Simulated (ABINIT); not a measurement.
# A GW chain in ABINIT: AlP (F-43m), part 3 of 3

Aim: the G0W0 gap of AlP (F-43m) on LDA, step by step.

ABINIT 10.8.3; LDA and many-body steps on it, plane waves. Known limits of the many-body steps: not at the basis limit; coarse k mesh.

So far. Step 4 (Empty states on the mesh, 4×4×4 mesh, 209 bands): On this mesh the gap is 1.463 eV. Step 5 (Screening, 4×4×4 mesh, 201 bands, screening to 244.9 eV): Local fields lower ε∞ by 12 %. On a Γ-centred mesh this coarse the value itself is usually too large, while a short band sum pulls it down.

**6. Self-energy, 4×4×4 mesh, 201 bands, screening to 244.9 eV**

The self-energy is evaluated for the states that the input lists, and the levels follow from it, in one-shot runs by the linearised quasiparticle equation.

This step: G0W0 on LDA, plane waves, norm-conserving pseudopotentials.

File run.abi:

```
acell 3*1.0 Angstrom
rprim 
  -0.000000000000 2.736483713000 2.736483713000
  2.736483713000 -0.000000000000 2.736483713000
  2.736483713000 2.736483713000 -0.000000000000
ntypat 2
znucl 13 15
natom 2
typat 1 2
xred 
  0.000000000000 0.000000000000 0.000000000000
  0.750000000000 0.750000000000 0.750000000000
pp_dirpath "pseudos"
pseudos "Al.upf, P.upf"
ecut 18
ngkpt 4 4 4
nshiftk 1
shiftk 0 0 0
kptopt 1
chksymbreak 0
istwfk *1
occopt 1
irdwfk 1
optdriver 4
nband 201
gwcalctyp 0
ecutsigx 18
symsigma 1
nkptgw 3
kptgw 
  0.0000000000 0.0000000000 0.0000000000
  0.5000000000 0.5000000000 0.0000000000
  0.5000000000 0.0000000000 0.0000000000
bdgw 
  2 8
  3 6
  3 7
ecuteps 9
irdscr 1
ppmodel 1
indata_prefix "in"
outdata_prefix "out"
tmpdata_prefix "tmp"
```

Launch:

```sh
$ OMP_NUM_THREADS=1 mpirun -n 4 abinit run.abi > log
```

Numbers of over 12 decimals in the logs are rounded to 6 here.

The log of the run:

```text
.Version 10.8.3 of ABINIT. v10.8.2 released Aug 2026.

 Symmetries : space group F-4 3 m (#216); Bravais cF (face-center cubic)
[... echo of the input left out ...]
== DATASET  1 ==================================================================
-   mpi_nproc: 4, omp_nthreads: 1 (-1 if OMP is not activated)

--- !DatasetInfo
iteration_state: {dtset: 1, }
dimensions: {natom: 2, nkpt: 8, mband: 201, nsppol: 1, nspinor: 1, nspden: 1, mpw: 1036, }
cutoff_energies: {ecut:  18.0, pawecutdg:  -1.0, }
electrons: {nelect:   8.00000000E+00, charge:   0.00000000E+00, occopt:   1.00000000E+00, tsmear:   1.00000000E-02, }

 SIGMA: Calculation of the GW corrections

 Based on a program developped by R.W. Godby, V. Olevano, G. Onida, and L. Reining.
 Incorporated in ABINIT by V. Olevano, G.-M. Rignanese, and M. Torrent.
.Using double precision arithmetic ; gwpc =  8

[... cell and pseudopotentials left out ...]
--------------------------------------------------------------------------------

 ==== K-mesh for the wavefunctions ====
 Number of points in the irreducible wedge :     8
[... list of points left out ...]
 Together with 24 symmetry operations and time-reversal symmetry
 yields    64 points in the full Brillouin Zone.

 ==== Q-mesh for screening function ====
 Number of points in the irreducible wedge :     8
[... list of points left out ...]
 Together with 24 symmetry operations and time-reversal symmetry
 yields    64 points in the full Brillouin Zone.

 vcoul_init : cutoff-mode = AUXILIARY_FUNCTION
 q-points for optical limit:   1
     1)      0.000010    0.000020    0.000030
 setmesh: FFT mesh size selected  =    27x   27x   27
          total number of points  =        19683

 Number of electrons calculated from density =    8.0000; Expected =    8.0000
 average of density, n =  0.028926
 r_s =    2.0209
 omega_plasma =   16.4058 [eV]

 === KS Band Gaps ===
  >>>> For spin  1
   Minimum direct gap =   3.0274 [eV], located at k-point      :   0.0000  0.0000  0.0000
   Fundamental gap    =   1.4634 [eV], Top of valence bands at :   0.0000  0.0000  0.0000
                                       Bottom of conduction at :   0.5000  0.5000  0.0000
 SIGMA fundamental parameters:
 PLASMON POLE MODEL  1
 number of plane-waves for SigmaX                  965
 number of plane-waves for SigmaC and W            339
 number of plane-waves for wavefunctions           965
 number of bands                                   201
 number of independent spin polarizations            1
 number of spinorial components                      1
 number of k-points in IBZ                           8
 number of q-points in IBZ                           8
 number of symmetry operations                      24
 number of k-points in BZ                           64
 number of q-points in BZ                           64
 number of frequencies for dSigma/dE                 9
 frequency step for dSigma/dE [eV]                0.25
 number of omega for Sigma on real axis              0
 max omega for Sigma on real axis  [eV]           0.00
 zcut for avoiding poles [eV]                     0.10

 EPSILON^-1 parameters (SCR file):
 dimension of the eps^-1 matrix on file            339
 dimension of the eps^-1 matrix used               339
 number of plane-waves for wavefunctions           965
 number of bands                                   201
 number of q-points in IBZ                           8
 number of frequencies                               2
 number of real frequencies                          1
 number of imag frequencies                          1

 matrix elements of self-energy operator (all in [eV])

 Perturbative Calculation

--- !SelfEnergy_ee
iteration_state: {dtset: 1, }
kpoint     : [   0.000,    0.000,    0.000, ]
spin       : 1
KS_gap     :    3.027
QP_gap     :    3.996
Delta_QP_KS:    0.969
data: !SigmaeeData |
     Band     E0 <VxcDFT>   SigX SigC(E0)      Z dSigC/dE  Sig(E)    E-E0       E
        2   4.028 -11.793 -14.116   1.241   0.763  -0.311 -12.619  -0.826   3.202
        3   4.028 -11.793 -14.116   1.241   0.763  -0.311 -12.619  -0.826   3.202
        4   4.028 -11.793 -14.116   1.241   0.763  -0.311 -12.619  -0.826   3.202
        5   7.055 -10.156  -5.568  -4.404   0.776  -0.288 -10.013   0.143   7.198
        6   8.493  -9.557  -4.888  -4.408   0.775  -0.291  -9.355   0.202   8.695
        7   8.493  -9.557  -4.888  -4.408   0.775  -0.291  -9.355   0.202   8.695
        8   8.493  -9.557  -4.888  -4.408   0.775  -0.291  -9.355   0.202   8.695

--- !SelfEnergy_ee
iteration_state: {dtset: 1, }
kpoint     : [   0.500,    0.500,    0.000, ]
spin       : 1
KS_gap     :    3.568
QP_gap     :    4.592
Delta_QP_KS:    1.023
data: !SigmaeeData |
     Band     E0 <VxcDFT>   SigX SigC(E0)      Z dSigC/dE  Sig(E)    E-E0       E
        3   1.923 -10.903 -13.992   1.936   0.755  -0.325 -11.773  -0.870   1.053
        4   1.923 -10.903 -13.992   1.936   0.755  -0.325 -11.773  -0.870   1.053
        5   5.491  -8.435  -4.473  -3.769   0.793  -0.262  -8.282   0.154   5.644
        6   6.366  -9.092  -4.934  -3.869   0.788  -0.268  -8.864   0.228   6.594

--- !SelfEnergy_ee
iteration_state: {dtset: 1, }
kpoint     : [   0.500,    0.000,    0.000, ]
spin       : 1
KS_gap     :    3.394
QP_gap     :    4.426
Delta_QP_KS:    1.032
data: !SigmaeeData |
     Band     E0 <VxcDFT>   SigX SigC(E0)      Z dSigC/dE  Sig(E)    E-E0       E
        3   3.263 -11.490 -14.100   1.492   0.760  -0.316 -12.339  -0.849   2.413
        4   3.263 -11.490 -14.100   1.492   0.760  -0.316 -12.339  -0.849   2.413
        5   6.657  -9.647  -5.329  -4.085   0.782  -0.279  -9.465   0.183   6.839
        6   8.763  -9.277  -4.490  -4.463   0.777  -0.286  -9.025   0.252   9.015
        7   8.763  -9.277  -4.490  -4.463   0.777  -0.286  -9.025   0.252   9.015

== END DATASET(S) ==============================================================
================================================================================

 -outvars: echo values of variables after computation  --------
           etotal      0.0000000000E+00
            nband         201
             nkpt           8
          spgroup         216
 [... the other variables as echoed above ...]

 Calculation completed.
```

The job ended after 40 s (4 MPI ranks of Arm Neoverse V2, shared host; peak memory 0.86 GiB).

Numbers from this step:

- G0W0 gap on the points computed: 2.442 eV
- starting gap on the mesh: 1.463 eV
- k of the valence top: 0, 0, 0
- k of the conduction bottom: 0.5, 0.5, 0
- Z at the valence top: 0.763
- Z at the conduction bottom: 0.793
- least direct G0W0 gap on the computed points: 3.996 eV

The gap on the mesh goes from 1.46 eV to 2.44 eV, a correction of +0.98 eV.

Limits: finite bands, cutoff and mesh; coarse k mesh. v1 is the top filled band, c1 the lowest empty one. Levels before and after the correction, in eV, zero at the valence-band top of each column:

```tsv
	conduction bottom	valence top
Kohn-Sham	1.46	0.00
G0W0	2.44	0.00
```

```tsv
	level	energy (eV)
Kohn-Sham	Γ v3-v1	0.000
Kohn-Sham	Γ c1	3.027
Kohn-Sham	Γ c2-c4	4.465
Kohn-Sham	(0.5 0.5 0) v2-v1	-2.105
Kohn-Sham	(0.5 0.5 0) c1	1.463
Kohn-Sham	(0.5 0.5 0) c2	2.339
G0W0	Γ v3-v1	0.000
G0W0	Γ c1	3.996
G0W0	Γ c2-c4	5.493
G0W0	(0.5 0.5 0) v2-v1	-2.149
G0W0	(0.5 0.5 0) c1	2.442
G0W0	(0.5 0.5 0) c2	3.392
```

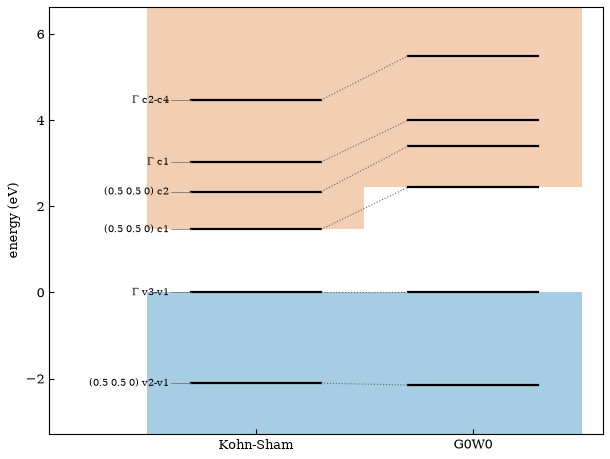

Levels before and after the correction. Shaded: valence and conduction bands.

**7. Where the time went**

Times are wall times on 4 MPI ranks of Arm Neoverse V2, shared host, good to a factor of about two.

```tsv
step	time	share	memory (GiB)
ground state	2.6 s	4 %	0.07
bands along the symmetry lines	3.6 s	5 %	0.24
empty states on the mesh	4.1 s	6 %	0.33
screening	17 s	26 %	0.69
self-energy	40 s	59 %	0.86
```

**8. Outcome**

| Item | Value |
| --- | --- |
| LDA gap | 1.46 eV, indirect |
| G0W0 gap on the mesh | 2.44 eV |
| GW settings | 4×4×4 mesh, 201 bands, screening to 244.9 eV, Godby-Needs plasmon pole |
| known limits | not at the basis limit; coarse k mesh |

G0W0 moves the gap on the mesh from 1.46 eV to 2.44 eV (+0.98 eV), with Z of 0.76 and 0.79 at the edges. Local fields lower the RPA ε∞ on this mesh from 13.13 to 11.57; a Γ-centred mesh this coarse tends to raise both, most where the direct gap is narrow, while a short band sum lowers them. Only 3 of the mesh's irreducible points were corrected, so a valley elsewhere could overtake. The dearest step here is «self-energy». Bands and cutoff are finite, so the gap is not at the basis limit. The miss can reach some tenths of an eV and take either sign; the mesh is an error of its own. In the G0W0 run levels were corrected at 3 k points alone, so a gap called «on the mesh» is the least over those, and an edge elsewhere would be missed. The 4×4×4 mesh is coarse for this cell, which bears on the long-range parts of exchange and screening.

[Paths, hosts, dates, memory and timing lines, banners, echoed tables and standing remarks are left out of the program output.]

[Logs are printed without paths, hosts, clocks, repeated set-up lines and the standing remarks that a program may print on its own settings, such as how far it seeks lower states.]

[Runs of the session that timed out or met a known fault of the program may be left out.]

[Hosts, paths, dates, database ids (printed as entryN), source tags and the programs' standing remarks are cut or masked in the printed files.]

[G0W0 gaps are taken among the corrected bands and points alone; a level outside them can change the order at an edge.]

[Where the unnamed code stands beside ABINIT at settings called matched, ABINIT's density can come from a denser mesh and the files from another edition; pairs whose starting gaps differed by over 0.03 eV were left out, so agreement reads better than it is.]
